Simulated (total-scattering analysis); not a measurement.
# Pair function of liquid Fe

432 atoms of liquid Fe at 2350 K were simulated by classical molecular dynamics, 2NN MEAM potential (Wang, Kwon, Kim and Lee, npj Comput. Mater. 9, 60 (2023)). The density is 6.73 g/cm³. All curves are averages over 5.2 ps.

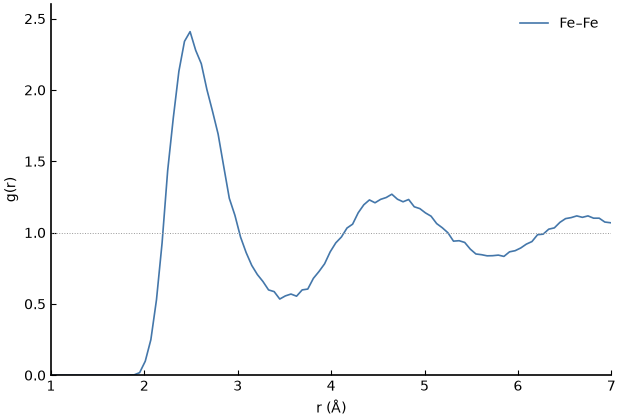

The Fe–Fe curve has its first peak at 2.50 Å and its first minimum at 3.50 Å. Counting up to there gives 12.58 Fe atoms around each Fe. g(r) doesn't fall to zero there (it stays at 0.55), so the count depends somewhat on where the shell is taken to end. At larger r the curves settle towards 1, since the order is only local.

The run (LAMMPS, dynamics of 29023 steps in all, Fe, 432 atoms) took 4.3 min on 1 thread of Arm Neoverse V2, shared host.
